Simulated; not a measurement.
## Single-point calculation, with input and output: CH$_{8}$AlBSi

System: CH$_{8}$AlBSi, SMILES C[BH][AlH][SiH3].
Method: RKS r2SCANh-D4/def2-TZVPP.

The geometry comes from this level: PBE0-D4/def2-TZVP.

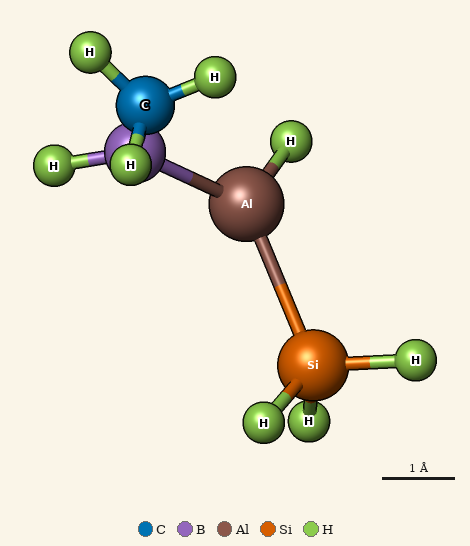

The input geometry (ball-and-stick view, seen at an oblique angle). Sticks mark near contacts.

**Input**
```yaml
crystal:
  periodic: [false, false, false]
  atoms:
    - {symbol: C, position_ang: [-2.174414, 0.951657, -0.317550]}
    - {symbol: B, position_ang: [-1.175922, 0.479230, 0.781191]}
    - {symbol: Al, position_ang: [0.270309, -1.065927, 0.610669]}
    - {symbol: Si, position_ang: [2.500343, -0.663372, -0.366214]}
    - {symbol: H, position_ang: [-1.674233, 1.837152, -0.749415]}
    - {symbol: H, position_ang: [-2.369082, 0.268955, -1.145836]}
    - {symbol: H, position_ang: [-3.120720, 1.330317, 0.079726]}
    - {symbol: H, position_ang: [-1.179635, 1.127991, 1.799054]}
    - {symbol: H, position_ang: [-0.014472, -2.552283, 1.122256]}
    - {symbol: H, position_ang: [2.739825, 0.762849, -0.732580]}
    - {symbol: H, position_ang: [2.680078, -1.465918, -1.613470]}
    - {symbol: H, position_ang: [3.594823, -1.065750, 0.566170]}
basis:
  gaussian: {orbitals: def2-TZVPP}
hamiltonian: {xc: {name: r2SCANh}, dispersion: d4}
output: {orbitals: {seedname: orbitals}}
```

Run on 2 threads of AMD EPYC 7571, 15 GiB of memory available, shared host.

Launch command:
```bash
dft run in.yaml --threads 2 --pin off --events-out ev --progress --plain --max-ram 4352MiB
```

**Output**
```
Functional definition: r2SCANh
  name "r2SCANh"
  cite "Bursch, Neugebauer, Ehlert & Grimme, J. Chem. Phys. 156, 134105 (2022) doi:10.1063/5.0086040"
  cite "Furness, Kaplan, Ning, Perdew & Sun, J. Phys. Chem. Lett. 11, 8208 (2020) doi:10.1021/acs.jpclett.0c02405"
  cite "Furness, Kaplan, Ning, Perdew & Sun, J. Phys. Chem. Lett. 11, 9248 (2020) doi:10.1021/acs.jpclett.0c03077"
  parent r2scan
  parameter a = 0.1
  parameter k0 = 0.174
  parameter k1 = 0.065
  parameter a1 = 4.9479
  exchange = (1 - a)*r2scan_x(k0 = k0, k1 = k1, a1 = a1) + a*exact_x
  correlation = r2scan_c
1378 factors; their error is unknown
mean field evaluation 1: about -16308.1885 eV, gradient 5.3e1 eV
mean field evaluation 2: about -16302.5942 eV, gradient 6.5e1 eV
mean field evaluation 4: about -16315.0683 eV, gradient 2.8e0 eV
mean field evaluation 8: about -16315.0954 eV, gradient 4.5e-2 eV
mean field evaluation 16: about -16315.0803 eV, gradient 5.4e-5 eV
mean field -16315.08026015 eV, -599.5681408018 hartree, gradient 5.4e-5 eV, S^2 0.000000; 0 other end points of the search recorded, 0 dependent functions left out
reference -16315.08027605 eV, -599.5681413862 hartree; 23, 23 occupied and 235, 235 virtual orbitals, 1378 factors
Total energy: -16315.13681836 eV, -599.5702192778 hartree
```

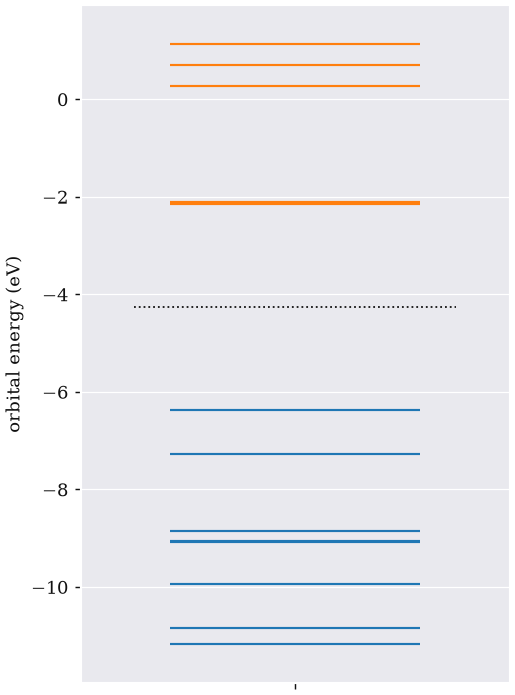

Orbital energies near the frontier; the dotted line parts filled from empty levels, and levels within 0.02 eV of each other stand side by side. Highest filled −6.37 eV, lowest empty −2.14 eV, 4.23 eV apart.

**Summary**

- outcome: converged
- total energy: −16315.1368 eV
- mean-field energy: −16315.0803 eV
- dispersion energy: −0.0565 eV
- SCF solution under orbital rotations: stable
- HOMO: −6.37 eV
- LUMO: −2.14 eV
- wall time: 19 s (CPU time 35 s)
- peak memory: 0.61 GiB
